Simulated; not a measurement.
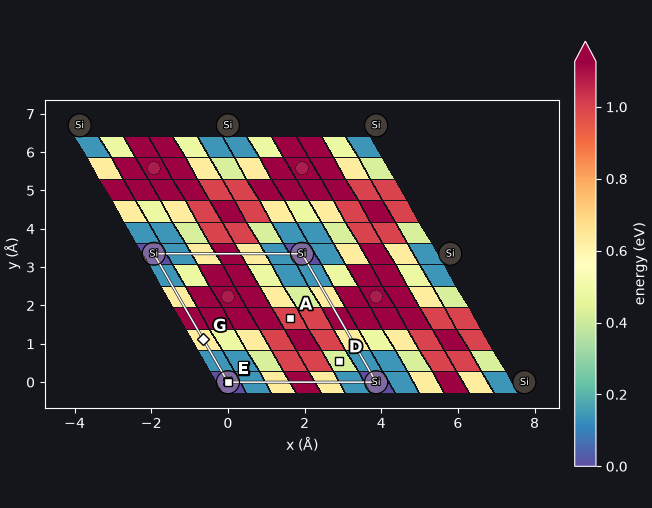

Cl on a Si(111) slab cut from the Fd-3m phase, its upper half relaxed before the scan (4 atoms of substrate and one adsorbate in a 1 × 1 cell). 
- Cl is moved over the surface cell; relaxed at each place: the height of the adsorbate's atoms; substrate rigid; the origin of the map has the adsorbate above Si4.
- Places are given modulo a cell vector. The map is drawn in real space over the plane of the surface.
- The scan uses a 6 × 6 grid; 10 points were computed and 26 follow by symmetry.
- All energies are given in eV relative to the lowest grid point.
- Energies and slopes of some neighbouring points disagree (a jump in structure or state, or too coarse a mesh). At some places the adsorbate sinks to or below the level of the top layer. The magnetic moment jumps between some neighbouring points. With one adsorbate in each 1 × 1 cell, its nearest image is 3.9 Å away, so neighbouring adsorbates interact.
- The calculation used an electronic-structure code, DFT PBE, scalar-relativistic, plane waves, PAW. Settings: cutoff 420 eV, k-mesh 9×9×1, gaussian smearing 0.05 eV, spin-polarised.

Drawn: one coloured cell a grid point, labelled circles for the atoms of the top layer and small ones for the second layer, the outline of one cell of the 2 × 2 shown, one colour for all values above the top of the scale, lettered points.

Is D the lowest point of the computed grid?

No. D lies 0.43 eV above the lowest grid point, which is at the top site over a surface Si atom, (0/6, 0/6) of the cell vectors.

Rank the lettered points by energy, lowest first.

E (0.00 eV), D (0.43 eV), G (0.63 eV), A (1.00 eV).

PAW datasets: the set soft_1.

The run behind this (5 atoms in its input) took 11 min of wall time on one thread of Intel Xeon 6975P-C (Granite Rapids). Command: `dft run input.yaml --threads 1 --pin off --max-ram 3072MiB --backend cpu --events-out ev --progress --plain --runs-dir out`. The host was shared, and the program was a development build.
